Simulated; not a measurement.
**Single-point calculation, with input and output: VH12O6 (charge +2)**

VH12O6, charge +2, multiplicity 2, computed with UKS BHLYP-D4/def2-TZVP.

The geometry comes from this level: PBE-D4/def2-SVP.

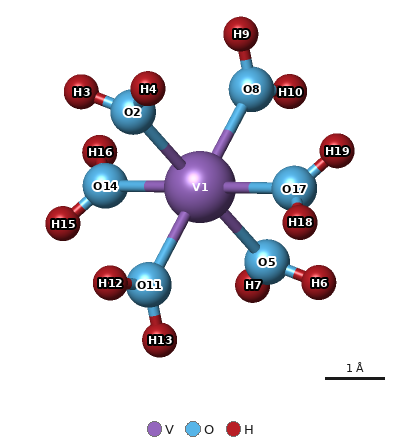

*The structure as given in the input (ball-and-stick view, seen at an oblique angle; atoms are numbered from 1 in the order of the input). Sticks mark near contacts.*

Summary

- outcome: converged
- total energy: −38153.5332 eV
- mean-field energy: −38153.1724 eV
- dispersion energy: −0.3608 eV
- ⟨S²⟩: 1.751
- SCF solution under orbital rotations: stable
- HOMO (either spin): −14.59 eV
- LUMO (either spin): −7.33 eV
- hardware: 4 threads of Intel Xeon, 63 GiB of memory available, shared host
- wall time: 43 s (CPU time 2.8 min)
- peak memory: 2.2 GiB

A multiply charged ion in the gas phase: its levels are not those in solution or in a crystal. ⟨S²⟩ is 1.75 against 0.75 for a pure state: the solution is spin-contaminated.

The input
```yaml
crystal:
  periodic: [false, false, false]
  atoms:
    - {symbol: V, position_ang: [0.001757, 0.001000, 0.000692]}
    - {symbol: O, position_ang: [0.009651, 0.227639, 2.120405]}
    - {symbol: H, position_ang: [-0.035656, 1.081382, 2.595315]}
    - {symbol: H, position_ang: [0.106116, -0.464384, 2.804026]}
    - {symbol: O, position_ang: [-0.004163, -0.228791, -2.118966]}
    - {symbol: H, position_ang: [0.032060, -1.084945, -2.590048]}
    - {symbol: H, position_ang: [-0.097583, 0.460769, -2.805523]}
    - {symbol: O, position_ang: [2.126040, 0.149575, -0.057987]}
    - {symbol: H, position_ang: [2.734535, 0.299957, 0.692220]}
    - {symbol: H, position_ang: [2.681850, 0.111280, -0.861509]}
    - {symbol: O, position_ang: [-2.123108, -0.150000, 0.056129]}
    - {symbol: H, position_ang: [-2.683207, -0.105510, 0.856518]}
    - {symbol: H, position_ang: [-2.728165, -0.300944, -0.696946]}
    - {symbol: O, position_ang: [-0.174775, 2.119591, -0.148239]}
    - {symbol: H, position_ang: [-1.010025, 2.623085, -0.220713]}
    - {symbol: H, position_ang: [0.547805, 2.764546, -0.282835]}
    - {symbol: O, position_ang: [0.171734, -2.117987, 0.151920]}
    - {symbol: H, position_ang: [-0.557150, -2.757577, 0.277314]}
    - {symbol: H, position_ang: [1.002294, -2.628677, 0.228235]}
basis:
  gaussian: {orbitals: def2-TZVP, initial_orbitals: start.molden}
total_charge: 2
magnetization: {spin_polarized: true, initial_magnetization: 1}
hamiltonian: {xc: {name: BHLYP}, dispersion: d4}
scf: {omitted_lower_state_checks: [starts]}
output: {orbitals: {seedname: orbitals}}
```

Launch command:
```bash
dft run in.yaml --threads 4 --pin off --events-out ev --progress --plain --max-ram 9574MiB
```

What the program printed
```
Functional definition: BHLYP
  name "BHLYP"
  cite "Becke, J. Chem. Phys. 98, 1372 (1993) doi:10.1063/1.464304"
  cite "Becke, Phys. Rev. A 38, 3098 (1988) doi:10.1103/PhysRevA.38.3098"
  cite "Lee, Yang & Parr, Phys. Rev. B 37, 785 (1988) doi:10.1103/PhysRevB.37.785"
  parameter a = 0.5
  exchange = (1 - a)*b88_x + a*exact_x
  correlation = lyp_c
these checks for a lower state are left out or cut short: starts
2126 factors; their error is unknown
mean field evaluation 1: about -38152.8056 eV, gradient 7.4e0 eV
mean field evaluation 2: about -38152.9516 eV, gradient 2.0e-1 eV
mean field evaluation 4: about -38153.1711 eV, gradient 1.2e-2 eV
mean field evaluation 8: about -38153.1720 eV, gradient 1.3e-2 eV
mean field evaluation 16: about -38153.1722 eV, gradient 2.3e-5 eV
mean field -38153.17215565 eV, -1402.1032155713 hartree, gradient 8.9e-6 eV, S^2 1.751484; 0 other end points of the search recorded, 0 dependent functions left out
reference -38153.17235299 eV, -1402.1032228232 hartree; 41, 40 occupied and 262, 263 virtual orbitals, 2126 factors
Total energy: -38153.53316430 eV, -1402.1164823946 hartree
Checks for a lower state left out: starts
```

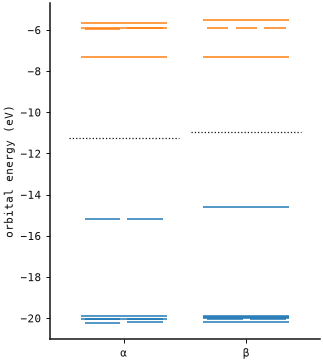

*Orbital energies near the frontier for α and β spins; the dotted line parts filled from empty levels, and levels within 0.02 eV of each other stand side by side.*

α: highest filled −15.19 eV, lowest empty −7.33 eV, 7.86 eV apart; β: highest filled −14.59 eV, lowest empty −7.32 eV, 7.27 eV apart.
